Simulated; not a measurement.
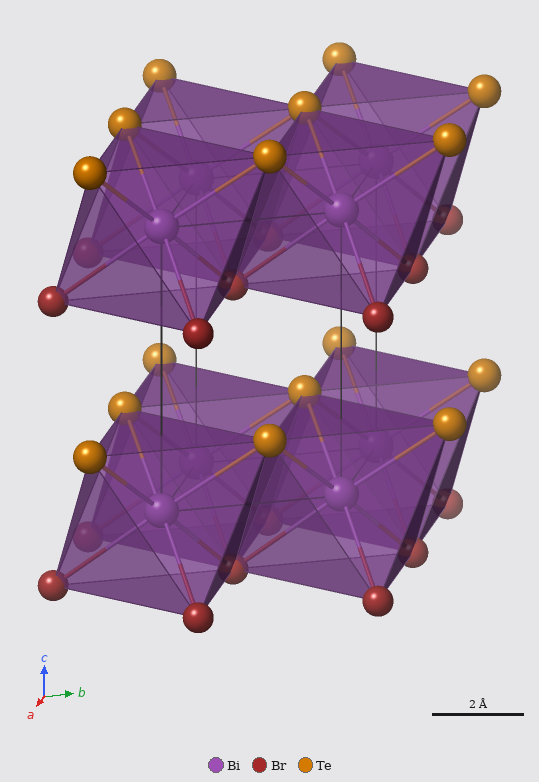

Figure 1. The input geometry (polyhedral view of the cell of the calculation, seen slightly off an axis; polyhedra are completed across the faces of the cell). An atom can appear more than once, as a periodic image.

**Geometry relaxation, with input and output: BiTeBr (part 1 of 2)**

BiTeBr (P3m1, 3 atoms in the cell), computed with DFT PBEsol, scalar-relativistic, plane waves, PAW, no spin polarisation.

The structure derives from a Materials Project entry. It belongs to a series of runs on one base structure; here: volume × 0.98.

The input
```yaml
crystal:
  lattice:
    - [4.2342642323, 0.0, 0.0]
    - [-2.1171321162, 3.6669803915, 0.0]
    - [0.0, 0.0, 6.5304131334]
  atoms:
    - { symbol: Bi, position: [0.0, 0.0, 0.0060006138] }
    - { symbol: Br, position: [0.6666666667, 0.3333333333, 0.723540666] }
    - { symbol: Te, position: [0.3333333333, 0.6666666667, 0.2704587202] }
basis:
  ecutwfc: 420
  ecutrho_ratio: 4
kpoints:
  mp_grid: { grid: [6, 6, 4] }
hamiltonian:
  xc: pbesol
scf:
  occupations: { method: gaussian, width: 0.05 }
output:
  forces: true
  stress: true
  eigenvalues: true
relax:
  f_tol: 0.01
  max_steps: 40
  cell: { stress_tol: 0.1, fix: [volume] }
```

Run as:
```bash
dft run input.yaml --threads 4 --pin off --max-ram 8192MiB --backend cpu --events-out ev --progress --plain --runs-dir out
```

The program's output
```
Engine: dft, aarch64-unknown-linux-gnu
Pseudopotentials: kind: paw
Pseudopotential: Bi, paw, valence charge 15, recommended cutoff 420 eV (normal), Bi.paw
Pseudopotential: Br, paw, valence charge 7, recommended cutoff 420 eV (normal), Br.paw
Pseudopotential: Te, paw, valence charge 16, recommended cutoff 420 eV (normal), Te.paw
Functional definition: PBEsol
  exchange = pbesol_x
  correlation = pbesol_c
Crystal: 3 atoms, lattice volume = 101.397 Å³
Basis set: ecut = 420 eV, 1971 PW (Γ), exchange–correlation on 60×60×90 points (8 copies of the dense FFT grid, shifted against one another)
Bands: 23, of which v1, the nominal top of the filled ones, is band 19 counted from 1 (18 counted from 0)
Symmetry: 6 space group operations
Space group: P3m1 (ITA 156), of the structure as read, at distance tolerance 4.7e-5 Å
k-points: 24 of 144 (time reversal used)
Non-local potential: Bi, projectors of the file, l = 0: 2, l = 1: 2, l = 2: 2, l = 3: 2
Non-local potential: Br, projectors of the file, l = 0: 2, l = 1: 2, l = 2: 2
Non-local potential: Te, projectors of the file, l = 0: 2, l = 1: 2, l = 2: 2, l = 3: 2
PAW form: soft (Blöchl's): semilocal exchange-correlation on the pseudo side does not see the compensation charge
PAW frozen core: Bi, regenerated for the run's functional, and the local potential with it (the file was generated under x = pbe(κ = 0.804, μ = 0.2195149727645171), c = pbe(β = 0.06672455060314922))
PAW frozen core: Br, regenerated for the run's functional, and the local potential with it (the file was generated under x = pbe(κ = 0.804, μ = 0.2195149727645171), c = pbe(β = 0.06672455060314922))
PAW frozen core: Te, regenerated for the run's functional, and the local potential with it (the file was generated under x = pbe(κ = 0.804, μ = 0.2195149727645171), c = pbe(β = 0.06672455060314922))
PAW one-centre angular grid: Bi, 590 points (default); XC on 64 Gauss nodes
PAW one-centre angular grid: Br, 110 points (default); XC on 64 Gauss nodes
PAW one-centre angular grid: Te, 590 points (default); XC on 64 Gauss nodes
Initial density: superposition of atomic densities (neutral atoms: chi_scale 0, normalization atom), corrected by the library's trained network
Initial wavefunctions: pseudopotential atomic-orbital guess
Functional: x = pbesol(κ = 0.804, μ = 0.12345679012345678), c = pbesol(β = 0.046)
SCF iter   1: F=—  HF=-21881.396000 eV  |F-HF|=—  |Δ(HF+E_count)|=         —  Δρ=1.90e-3  dr2=5.83e-3  ethr=1.77e-3  ⟨swp⟩=7.1  Hψ=2834  notcnv=0
preconditioner: auto → Resta (q_TF=auto, 2.317 Å⁻¹)  ε∞=4.1  [insulator: Δε(μ)=1.094 eV  Ē_g=8.937 eV  σ=0.050 eV  W_gap=1.00  n_scr=22 (ndim 8)  ℏωp=15.6 eV  f_vac=0.043  D(μ)=0.00/eV (n_scr^D=0)  ε∞_Penn≈4.1]
SCF iter   2: F=—  HF=-21881.393202 eV  |F-HF|=—  |Δ(HF+E_count)|=   2.80e-3  Δρ=1.02e-3  dr2=1.05e-3  ethr=1.53e-5  ⟨swp⟩=2.1  Hψ=1066  notcnv=0
SCF iter   3: F=—  HF=-21881.393275 eV  |F-HF|=—  |Δ(HF+E_count)|=   7.30e-5  Δρ=3.14e-4  dr2=1.17e-4  ethr=2.75e-6  ⟨swp⟩=3.0  Hψ=994  notcnv=0
SCF iter   4: F=—  HF=-21881.393316 eV  |F-HF|=—  |Δ(HF+E_count)|=   4.07e-5  Δρ=1.11e-4  dr2=1.90e-5  ethr=3.08e-7  ⟨swp⟩=2.6  Hψ=764  notcnv=0
SCF iter   5: F=—  HF=-21881.393326 eV  |F-HF|=—  |Δ(HF+E_count)|=   1.05e-5  Δρ=2.21e-5  dr2=6.89e-7  ethr=5.01e-8  ⟨swp⟩=2.0  Hψ=718  notcnv=0
SCF iter   6: F=—  HF=-21881.393327 eV  |F-HF|=—  |Δ(HF+E_count)|=   1.06e-6  Δρ=9.64e-6  dr2=1.73e-7  ethr=2.63e-10  ⟨swp⟩=8.0  Hψ=3158  notcnv=0
SCF iter   7: F=-21881.393327 eV  HF=-21881.393327 eV  |F-HF|=1.84e-8  |Δ(HF+E_count)|=   1.07e-7  Δρ=2.47e-6  dr2=1.31e-8  ethr=2.63e-10  ⟨swp⟩=5.8  Hψ=2288  notcnv=0
SCF 1 converged in 7 iterations: F = -21881.393327 eV  dr2 = 1.31e-8
  greatest PAW one-centre occupation: 0.998 electrons in one spin orbital (limit 2), on the Te atom at site 2 (counted from 0), in its partial waves of l = 2
relax step   1: F+E_penalty+E_count = -21881.39332749 eV  Δ(F+E_penalty+E_count) = +0.000e0 eV  max|allowed force component| = 1.845e-1 eV/Å  Δτ_max = 0.0000 Å  P = +0.923 GPa  Ω = 101.397 Å³  fix = [volume]  reactions: volume +0.923 GPa  (7 SCF iters, dr2 threshold 1.00e-7 eV, accepted)
Basis set: ecut = 420 eV, 1959 PW (Γ), exchange–correlation on 60×60×90 points (8 copies of the dense FFT grid, shifted against one another)
Initial density: handed on by an earlier stage of this run
Initial wavefunctions: those handed on with the density
iter 1 solved again at ethr=2.96e-6 eV; its pass at ethr=3.10e-3 eV (dr2=1.12e-3 eV) is discarded
SCF iter   1: F=—  HF=-21881.394739 eV  |F-HF|=—  |Δ(HF+E_count)|=         —  Δρ=1.04e-3  dr2=1.05e-3  ethr=2.96e-6  ⟨swp⟩=3.1  Hψ=3305  notcnv=0
preconditioner: auto → Resta (q_TF=auto, 2.317 Å⁻¹)  ε∞=4.1  [insulator: Δε(μ)=1.093 eV  Ē_g=8.873 eV  σ=0.050 eV  W_gap=1.00  n_scr=22 (ndim 8)  ℏωp=15.6 eV  f_vac=0.034  D(μ)=0.00/eV (n_scr^D=0)  ε∞_Penn≈4.1]
SCF iter   2: F=—  HF=-21881.394522 eV  |F-HF|=—  |Δ(HF+E_count)|=   2.18e-4  Δρ=5.78e-4  dr2=3.37e-4  ethr=2.77e-6  ⟨swp⟩=1.0  Hψ=552  notcnv=0
SCF iter   3: F=—  HF=-21881.394436 eV  |F-HF|=—  |Δ(HF+E_count)|=   8.55e-5  Δρ=6.73e-5  dr2=8.70e-6  ethr=8.87e-7  ⟨swp⟩=2.0  Hψ=739  notcnv=0
SCF iter   4: F=—  HF=-21881.394433 eV  |F-HF|=—  |Δ(HF+E_count)|=   2.91e-6  Δρ=2.88e-5  dr2=9.96e-7  ethr=2.29e-8  ⟨swp⟩=2.1  Hψ=740  notcnv=0
SCF iter   5: F=-21881.394434 eV  HF=-21881.394434 eV  |F-HF|=1.22e-7  |Δ(HF+E_count)|=   3.94e-7  Δρ=7.83e-6  dr2=1.75e-7  ethr=7.89e-10  ⟨swp⟩=7.1  Hψ=2808  notcnv=0
SCF 2 converged in 5 iterations: F = -21881.394434 eV  dr2 = 1.75e-7
relax step   2: F+E_penalty+E_count = -21881.39443351 eV  Δ(F+E_penalty+E_count) = -1.106e-3 eV  max|allowed force component| = 2.018e-1 eV/Å  Δτ_max = 0.0407 Å  P = +0.075 GPa  Ω = 101.397 Å³  energy of the carried Pulay correction = +6.801e-16 eV  fix = [volume]  reactions: volume +0.075 GPa  (5 SCF iters, dr2 threshold 3.00e-7 eV, accepted)
iter 1 solved again at ethr=2.86e-6 eV; its pass at ethr=3.10e-3 eV (dr2=1.09e-3 eV) is discarded
SCF iter   1: F=—  HF=-21881.397790 eV  |F-HF|=—  |Δ(HF+E_count)|=         —  Δρ=5.55e-4  dr2=1.04e-3  ethr=2.86e-6  ⟨swp⟩=2.2  Hψ=3177  notcnv=0
preconditioner: auto → Resta (q_TF=auto, 2.317 Å⁻¹)  ε∞=4.1  [insulator: Δε(μ)=1.078 eV  Ē_g=8.900 eV  σ=0.050 eV  W_gap=1.00  n_scr=22 (ndim 8)  ℏωp=15.6 eV  f_vac=0.036  D(μ)=0.00/eV (n_scr^D=0)  ε∞_Penn≈4.1]
SCF iter   2: F=—  HF=-21881.397574 eV  |F-HF|=—  |Δ(HF+E_count)|=   2.15e-4  Δρ=3.05e-4  dr2=1.79e-4  ethr=2.74e-6  ⟨swp⟩=1.6  Hψ=569  notcnv=0
SCF iter   3: F=—  HF=-21881.397523 eV  |F-HF|=—  |Δ(HF+E_count)|=   5.08e-5  Δρ=1.05e-4  dr2=3.28e-5  ethr=4.71e-7  ⟨swp⟩=2.2  Hψ=724  notcnv=0
SCF iter   4: F=—  HF=-21881.397516 eV  |F-HF|=—  |Δ(HF+E_count)|=   7.74e-6  Δρ=3.31e-5  dr2=1.82e-6  ethr=8.64e-8  ⟨swp⟩=2.3  Hψ=767  notcnv=0
SCF iter   5: F=-21881.397516 eV  HF=-21881.397516 eV  |F-HF|=8.36e-8  |Δ(HF+E_count)|=   1.56e-7  Δρ=1.13e-5  dr2=1.62e-7  ethr=7.89e-10  ⟨swp⟩=7.9  Hψ=2898  notcnv=0
SCF 3 converged in 5 iterations: F = -21881.397516 eV  dr2 = 1.62e-7
relax step   3: F+E_penalty+E_count = -21881.39751598 eV  Δ(F+E_penalty+E_count) = -3.082e-3 eV  max|allowed force component| = 1.173e-2 eV/Å  Δτ_max = 0.0132 Å  P = +0.335 GPa  Ω = 101.397 Å³  energy of the carried Pulay correction = +5.038e-18 eV  fix = [volume]  reactions: volume +0.335 GPa  (5 SCF iters, dr2 threshold 3.00e-7 eV, accepted)
iter 1 solved again at ethr=1.54e-7 eV; its pass at ethr=3.10e-3 eV (dr2=5.87e-5 eV) is discarded
SCF iter   1: F=—  HF=-21881.397723 eV  |F-HF|=—  |Δ(HF+E_count)|=         —  Δρ=1.15e-4  dr2=4.25e-5  ethr=1.54e-7  ⟨swp⟩=3.0  Hψ=3474  notcnv=0
preconditioner: auto → Resta (q_TF=auto, 2.317 Å⁻¹)  ε∞=4.1  [insulator: Δε(μ)=1.061 eV  Ē_g=8.894 eV  σ=0.050 eV  W_gap=1.00  n_scr=22 (ndim 8)  ℏωp=15.6 eV  f_vac=0.036  D(μ)=0.00/eV (n_scr^D=0)  ε∞_Penn≈4.1]
SCF iter   2: F=—  HF=-21881.397720 eV  |F-HF|=—  |Δ(HF+E_count)|=   2.13e-6  Δρ=6.34e-5  dr2=8.20e-6  ethr=1.12e-7  ⟨swp⟩=1.5  Hψ=564  notcnv=0
SCF iter   3: F=—  HF=-21881.397717 eV  |F-HF|=—  |Δ(HF+E_count)|=   3.74e-6  Δρ=2.09e-5  dr2=1.09e-6  ethr=2.16e-8  ⟨swp⟩=2.0  Hψ=705  notcnv=0
SCF iter   4: F=—  HF=-21881.397717 eV  |F-HF|=—  |Δ(HF+E_count)|=   8.32e-8  Δρ=6.81e-6  dr2=7.64e-8  ethr=2.87e-9  ⟨swp⟩=2.1  Hψ=727  notcnv=0
SCF iter   5: F=-21881.397717 eV  HF=-21881.397717 eV  |F-HF|=2.43e-9  |Δ(HF+E_count)|=   1.44e-8  Δρ=2.30e-6  dr2=8.39e-9  ethr=7.62e-11  ⟨swp⟩=6.4  Hψ=2460  notcnv=0
SCF 4 converged in 5 iterations: F = -21881.397717 eV  dr2 = 8.39e-9
relax step   4: F+E_penalty+E_count = -21881.39771658 eV  Δ(F+E_penalty+E_count) = -2.006e-4 eV  max|allowed force component| = 5.402e-3 eV/Å  Δτ_max = 0.0023 Å  P = +0.316 GPa  Ω = 101.397 Å³  fix = [volume]  reactions: volume +0.316 GPa  (5 SCF iters, dr2 threshold 2.90e-8 eV, accepted)
Initial wavefunctions: pseudopotential atomic-orbital guess (no wavefunctions were taken with the density)
iter 1 solved again at ethr=4.34e-7 eV; its pass at ethr=3.10e-3 eV (dr2=1.65e-4 eV) is discarded
SCF iter   1: F=—  HF=-21881.397673 eV  |F-HF|=—  |Δ(HF+E_count)|=         —  Δρ=5.88e-5  dr2=8.87e-8  ethr=4.34e-7  ⟨swp⟩=3.8  Hψ=4445  notcnv=0
eigensolver tolerance schedule: the retry pair's looser diagonalisation over-reported the residual by 1859.65 of it (diagonalisation noise at 0.35 of the residual, at the tolerance the schedule requests for it); recorded, not acted on — ethr = c·dr2/N_el stays at c = 1.0e-1
preconditioner: auto → Resta (q_TF=auto, 2.317 Å⁻¹)  ε∞=4.1  [insulator: Δε(μ)=1.061 eV  Ē_g=8.893 eV  σ=0.050 eV  W_gap=1.00  n_scr=22 (ndim 8)  ℏωp=15.6 eV  f_vac=0.036  D(μ)=0.00/eV (n_scr^D=0)  ε∞_Penn≈4.1]
SCF iter   2: F=—  HF=-21881.397710 eV  |F-HF|=—  |Δ(HF+E_count)|=   3.72e-5  Δρ=2.97e-5  dr2=2.35e-8  ethr=2.33e-10  ⟨swp⟩=3.5  Hψ=1473  notcnv=0
SCF iter   3: F=—  HF=-21881.397721 eV  |F-HF|=—  |Δ(HF+E_count)|=   1.08e-5  Δρ=3.94e-6  dr2=1.94e-9  ethr=6.19e-11  ⟨swp⟩=2.0  Hψ=952  notcnv=0
SCF iter   4: F=—  HF=-21881.397721 eV  |F-HF|=—  |Δ(HF+E_count)|=   1.76e-7  Δρ=5.94e-7  dr2=3.75e-10  ethr=5.10e-12  ⟨swp⟩=2.0  Hψ=992  notcnv=0
SCF iter   5: F=-21881.397721 eV  HF=-21881.397721 eV  |F-HF|=6.18e-11  |Δ(HF+E_count)|=  6.77e-10  Δρ=1.81e-7  dr2=1.00e-10  ethr=1.00e-12  ⟨swp⟩=7.0  Hψ=2659  notcnv=0
SCF 5 converged in 5 iterations: F = -21881.397721 eV  dr2 = 1.00e-10
relax step   5: F+E_penalty+E_count = -21881.39772124 eV  Δ(F+E_penalty+E_count) = -4.661e-6 eV  max|allowed force component| = 5.400e-3 eV/Å  Δτ_max = 0.0000 Å  P = +0.316 GPa  Ω = 101.397 Å³  fix = [volume]  reactions: volume +0.316 GPa  stress off target by 4.58e-2 GPa on what of the cell is left free  SCF on the basis re-selected at this cell (its energy is not comparable with the rows above)  (5 SCF iters)
```

Time and hardware: the PBEsol fixed-volume relaxation behind this (3 atoms in its input) took 9.3 s (wall time) on 4 threads of Arm Neoverse V1, with a peak memory of 0.42 GiB. The host was shared, and the program was a development build.
